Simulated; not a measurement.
# AlH2+ (triplet): correlated methods under varied settings at scale of all distances = 1.125

What do other methods and options give for AlH2+ (triplet) at this geometry, and how long do they take?

Computed with an electronic-structure code, Gaussian basis. Level: the settings change from run to run.

14 further runs of the same task are left out: 1 for a known fault of the program, 12 that didn't finish, 1 set aside as unsound or not needed.

## 1. What is computed

The geometry derives from a PBE0/def2-TZVP stationary point (not a proven minimum). All distances are scaled together.

3 atoms, charge 1, spin multiplicity 3.

Atoms are counted from 1 here; the program's logs count them from 0.

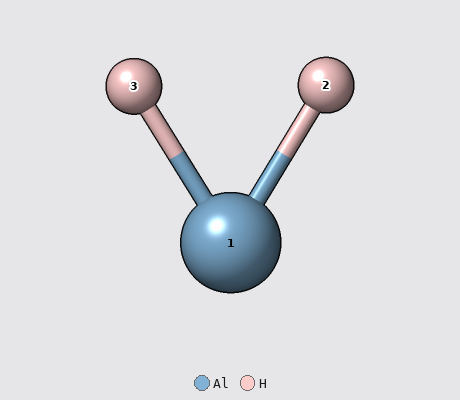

The geometry (aluminium light blue, hydrogen pink); atoms are numbered from 1 in the order of the file.

Geometry (Å):

```xyz
3
charge 1, multiplicity 3
Al    0.0000    0.0000   -0.1149
H     0.0000    1.0120    1.5373
H     0.0000   -1.0120    1.5373
```

## 2. HF/6-31++G**

The input, in.yaml:

```yaml
crystal:
  periodic: [false, false, false]
  atoms:
    - {symbol: Al, position_ang: [0.000000, 0.000000, -0.114857]}
    - {symbol: H, position_ang: [0.000000, 1.012026, 1.537308]}
    - {symbol: H, position_ang: [0.000000, -1.012026, 1.537308]}
basis:
  gaussian: {orbitals: "6-31++G**"}
total_charge: 1
magnetization: {spin_polarized: false, initial_magnetization: 2}
hamiltonian: {xc: hf}
output: {forces: true, orbitals: {seedname: orbitals}}
```

Started as:

```sh
dft run in.yaml --threads 1 --pin off --events-out ev --progress --plain --max-ram 2393MiB
```

What it wrote:

```text
Functional definition: HF
  name "HF"
  cite "Fock, Z. Phys. 61, 126 (1930) doi:10.1007/BF01340294"
  parent pbe
  exchange = exact_x
  correlation = 0
291 factors; integrals over basis functions are off by at most 1.1e-3 eV
mean field evaluation 1: about -6602.5341 eV, gradient 4.6e0 eV
mean field evaluation 2: about -6602.5370 eV, gradient 4.6e0 eV
mean field evaluation 4: about -6602.8593 eV, gradient 3.0e-1 eV
mean field evaluation 8: about -6602.8607 eV, gradient 2.5e-5 eV
mean field evaluation 16: about -6602.8031 eV, gradient 6.1e-1 eV
mean field -6602.86068569 eV, -242.6506546192 hartree, gradient 2.5e-5 eV, S^2 2.000000; 0 other end points of the search recorded, 0 dependent functions left out
the calculation of the forces begins
reference -6602.86068569 eV, -242.6506546192 hartree; 8, 6 occupied and 27, 29 virtual orbitals, 291 factors
Total energy: -6602.86068569 eV, -242.6506546192 hartree
Atom 0 at     0.000000     0.000000    -0.114857 Å, force     0.000000    -0.000000     1.807433 eV/Å
Atom 1 at     0.000000     1.012026     1.537308 Å, force    -0.000000    -0.384638    -0.903716 eV/Å
Atom 2 at     0.000000    -1.012026     1.537308 Å, force    -0.000000     0.384638    -0.903716 eV/Å
Dipole moment:     0.000000     0.000000    -0.111805 e Å
```

Wall time 1.1 s (1 thread of Intel Xeon at 2.50GHz, shared host).

## 3. CCSDT(Q)/B on ROHF/def2-SVP

in.yaml: that of step 2 with these lines changed.

```diff
@@ -7,6 +7,5 @@
 basis:
-  gaussian: {orbitals: "6-31++G**"}
+  gaussian: {orbitals: def2-SVP}
 total_charge: 1
 magnetization: {spin_polarized: false, initial_magnetization: 2}
-hamiltonian: {xc: hf}
-output: {forces: true, orbitals: {seedname: orbitals}}
+correlation: {method: ccsdt_q_b, electrons: valence}
```

Launched as before.

What it wrote (excerpt; [...] marks lines left out):

```text
Functional definition: HF
  name "HF"
  cite "Fock, Z. Phys. 61, 126 (1930) doi:10.1007/BF01340294"
  parent pbe
[...]
440 factors; integrals over basis functions are off by at most 1.8e-7 eV
[...]
mean field -6601.04964221 eV, -242.5840999989 hartree, gradient 1.6e-6 eV, S^2 2.000000; 2 other end points of the search recorded, 0 dependent functions left out
[...]
5 core orbitals not correlated: weight in the atoms' cores, before any rotation towards them, 1.000 or more for the frozen orbitals, at most 0.000 for the correlated occupied ones
reference -6601.04964221 eV, -242.5840999989 hartree; 3, 1 occupied and 20, 22 virtual orbitals, 440 factors
second order -1.06108854 eV of doubles, -0.21655349 eV of singles
cycle   1  -1.55240672 eV  change   -2.7e-1 eV  update   5.7e-2
[...]
cycle  15  -1.75649073 eV  change    1.7e-9 eV  update   5.6e-8
perturbative correction -0.00028530 eV, -0.0000104844 hartree
Total energy: -6602.80641824 eV, -242.6486603273 hartree
```

Run time: 5.5 s. Hardware: 1 thread of Intel Xeon at 2.50GHz, shared host.

From the report: correlation -1.7568 eV; T1 0.042; largest double amplitude 0.11.

## 4. NEVPT2(12,8)/6-31G*

in.yaml: that of step 3 with these lines changed.

```diff
@@ -7,5 +7,5 @@
 basis:
-  gaussian: {orbitals: def2-SVP}
+  gaussian: {orbitals: "6-31G*"}
 total_charge: 1
 magnetization: {spin_polarized: false, initial_magnetization: 2}
-correlation: {method: ccsdt_q_b, electrons: valence}
+correlation: {method: sc_nevpt2, electrons: all, active_space: {window: {electrons: 12, orbitals: 8}}}
```

Launched as before.

What it wrote:

```text
Functional definition: HF
  name "HF"
  cite "Fock, Z. Phys. 61, 126 (1930) doi:10.1007/BF01340294"
  parent pbe
  exchange = exact_x
  correlation = 0
229 factors; integrals over basis functions are off by at most 5.8e-4 eV
mean field evaluation 1: about -6602.5277 eV, gradient 4.2e0 eV
mean field evaluation 2: about -6602.5297 eV, gradient 4.2e0 eV
mean field evaluation 4: about -6602.7877 eV, gradient 2.4e-1 eV
mean field evaluation 8: about -6602.7887 eV, gradient 1.4e-4 eV
mean field evaluation 16: about -6602.4260 eV, gradient 2.3e0 eV
mean field -6602.78868505 eV, -242.6480086447 hartree, gradient 7.1e-7 eV, S^2 2.000000; 2 other end points of the search recorded, 0 dependent functions left out
reference -6602.78868505 eV, -242.6480086447 hartree; 8, 6 occupied and 15, 17 virtual orbitals, 229 factors
state -6603.50750504 eV, -242.6744247923 hartree
state -6603.50750504 eV, -242.6744247923 hartree; corrected -6604.01230867 eV, -242.6929759833 hartree
WARN: 4 active orbitals are nearly empty or full. The corrections depend on them more than the energy does, and are more stable in an active space without them
Total energy: -6604.01230867 eV, -242.6929759833 hartree
```

It took 3.5 s on 1 thread of Intel Xeon at 2.50GHz, shared host.

From the report: 240 determinants; active occupations 2.00, 2.00, 2.00, 2.00, 1.95, 1.00, 1.00, 0.05. The report marks this result as in doubt.

## 5. NEVPT2(10,7)/6-31G

The input, in.yaml:

```yaml
crystal:
  periodic: [false, false, false]
  atoms:
    - {symbol: Al, position_ang: [0.000000, 0.000000, -0.114857]}
    - {symbol: H, position_ang: [0.000000, 1.012026, 1.537308]}
    - {symbol: H, position_ang: [0.000000, -1.012026, 1.537308]}
basis:
  gaussian: {orbitals: 6-31G}
total_charge: 1
magnetization: {spin_polarized: false, initial_magnetization: 2}
correlation: {method: sc_nevpt2, electrons: all, active_space: {window: {electrons: 10, orbitals: 7}}}
output: {forces: true}
```

The command is unchanged.

What it wrote (excerpt; [...] marks lines left out):

```text
Functional definition: HF
  name "HF"
  cite "Fock, Z. Phys. 61, 126 (1930) doi:10.1007/BF01340294"
  parent pbe
[...]
202 factors; integrals over basis functions are off by at most 1.3e-4 eV
[...]
mean field -6602.49580559 eV, -242.6372455229 hartree, gradient 1.1e-6 eV, S^2 2.000000; 2 other end points of the search recorded, 0 dependent functions left out
reference -6602.49580559 eV, -242.6372455229 hartree; 8, 6 occupied and 9, 11 virtual orbitals, 202 factors
state -6603.26356615 eV, -242.6654602032 hartree
state -6603.26356615 eV, -242.6654602032 hartree; corrected -6603.56141206 eV, -242.6764058384 hartree
WARN: 3 active orbitals are nearly empty or full. The corrections depend on them more than the energy does, and are more stable in an active space without them
[...]
Total energy: -6603.56141206 eV, -242.6764058384 hartree
Atom 0 at     0.000000     0.000000    -0.114857 Å, force    -0.000000    -0.000000     0.786401 eV/Å
Atom 1 at     0.000000     1.012026     1.537308 Å, force    -0.000000     0.109050    -0.393201 eV/Å
Atom 2 at     0.000000    -1.012026     1.537308 Å, force     0.000000    -0.109050    -0.393201 eV/Å
Dipole moment:    -0.000000    -0.000000    -0.132163 e Å
```

Wall time 3.3 s (1 thread of Intel Xeon at 2.50GHz, shared host).

From the report: 220 determinants; active occupations 2.00, 2.00, 2.00, 1.95, 1.00, 1.00, 0.05. The report marks this result as in doubt.

## 6. CASSCF(2,3)/cc-pVDZ

The input, in.yaml:

```yaml
crystal:
  periodic: [false, false, false]
  atoms:
    - {symbol: Al, position_ang: [0.000000, 0.000000, -0.114857]}
    - {symbol: H, position_ang: [0.000000, 1.012026, 1.537308]}
    - {symbol: H, position_ang: [0.000000, -1.012026, 1.537308]}
basis:
  gaussian: {orbitals: cc-pVDZ}
total_charge: 1
magnetization: {spin_polarized: false, initial_magnetization: 2}
correlation: {active_space: {window: {electrons: 2, orbitals: 3}, states: [{multiplicity: 3, weights: [0.5, 0.5]}], root: 1}}
```

Same command.

What it wrote:

```text
Functional definition: HF
  name "HF"
  cite "Fock, Z. Phys. 61, 126 (1930) doi:10.1007/BF01340294"
  parent pbe
  exchange = exact_x
  correlation = 0
516 factors; integrals over basis functions are off by at most 1.3e-7 eV
mean field evaluation 1: about -6602.9833 eV, gradient 4.4e0 eV
mean field evaluation 2: about -6602.9855 eV, gradient 4.4e0 eV
mean field evaluation 4: about -6603.2966 eV, gradient 2.9e-1 eV
mean field evaluation 8: about -6603.2985 eV, gradient 2.6e-6 eV
mean field evaluation 16: about -6603.2183 eV, gradient 8.9e-1 eV
mean field -6603.29851420 eV, -242.6667445205 hartree, gradient 9.0e-6 eV, S^2 2.000000; 2 other end points of the search recorded, 0 dependent functions left out
reference -6603.29851420 eV, -242.6667445205 hartree; 8, 6 occupied and 20, 22 virtual orbitals, 516 factors
state -6603.24062298 eV, -242.6646170573 hartree
state -6599.23310775 eV, -242.5173435891 hartree
Total energy: -6599.23310775 eV, -242.5173435891 hartree
```

It took 1.6 s on 1 thread of Intel Xeon at 2.50GHz, shared host.

From the report: 9 determinants; active occupations (of the averaged states) 1.00, 0.50, 0.50.

## 7. CASSCF(4,8)/aug-cc-pVDZ

The input, in.yaml:

```yaml
crystal:
  periodic: [false, false, false]
  atoms:
    - {symbol: Al, position_ang: [0.000000, 0.000000, -0.114857]}
    - {symbol: H, position_ang: [0.000000, 1.012026, 1.537308]}
    - {symbol: H, position_ang: [0.000000, -1.012026, 1.537308]}
basis:
  gaussian: {orbitals: aug-cc-pVDZ}
total_charge: 1
magnetization: {spin_polarized: false, initial_magnetization: 2}
correlation: {active_space: {window: {electrons: 4, orbitals: 8}, states: [{multiplicity: 3, weights: [1, 0.5]}]}}
```

The command is unchanged.

What it wrote:

```text
Functional definition: HF
  name "HF"
  cite "Fock, Z. Phys. 61, 126 (1930) doi:10.1007/BF01340294"
  parent pbe
  exchange = exact_x
  correlation = 0
784 factors; integrals over basis functions are off by at most 2.0e-7 eV
mean field evaluation 1: about -6602.9816 eV, gradient 4.5e0 eV
mean field evaluation 2: about -6602.9817 eV, gradient 4.5e0 eV
mean field evaluation 4: about -6603.3326 eV, gradient 3.4e-1 eV
mean field evaluation 8: about -6603.3348 eV, gradient 1.1e-4 eV
mean field evaluation 16: about -6602.9791 eV, gradient 2.3e0 eV
mean field -6603.33479124 eV, -242.6680776768 hartree, gradient 6.7e-7 eV, S^2 2.000000; 2 other end points of the search recorded, 0 dependent functions left out
reference -6603.33479124 eV, -242.6680776768 hartree; 8, 6 occupied and 37, 39 virtual orbitals, 784 factors
state -6604.75803348 eV, -242.7203808644 hartree
state -6601.06068140 eV, -242.5845056818 hartree
Total energy: -6603.52558278 eV, -242.6750891369 hartree
```

It took 13 s on 1 thread of Intel Xeon at 2.50GHz, shared host.

From the report: 784 determinants; active occupations (of the averaged states) 1.87, 1.00, 0.72, 0.35, 0.03, 0.03, 0.01, 0.00.

## 8. The runs in one table

 † marks a result that the program doubts.

```csv
level,correlated,functions,energy (eV),time
HF/6-31++G**,,35,-6602.8607,1.1 s
CCSDT(Q)/B on ROHF/def2-SVP,valence,28,-6602.8064,5.5 s
"NEVPT2(12,8)/6-31G* †",all,23,-6604.0123,3.5 s
"NEVPT2(10,7)/6-31G †",all,17,-6603.5614,3.3 s
"CASSCF(2,3)/cc-pVDZ (excited root 1 of an average)",,28,-6599.2331,1.6 s
"CASSCF(4,8)/aug-cc-pVDZ (mean of several states)",,45,-6603.5256,13 s
```

## 9. Outcome

| quantity | value |
| --- | --- |
| runs | 6 |
| quickest | HF/6-31++G**, 1.1 s |
| slowest | CASSCF(4,8)/aug-cc-pVDZ (mean of several states), 13 s |

**Reading.** Total energies in different bases, with other cores or another treatment of relativity can't be set against each other. CASSCF(4,8)/aug-cc-pVDZ (mean of several states) took 12 times as long as HF/6-31++G**; the jobs differ in more than the method.
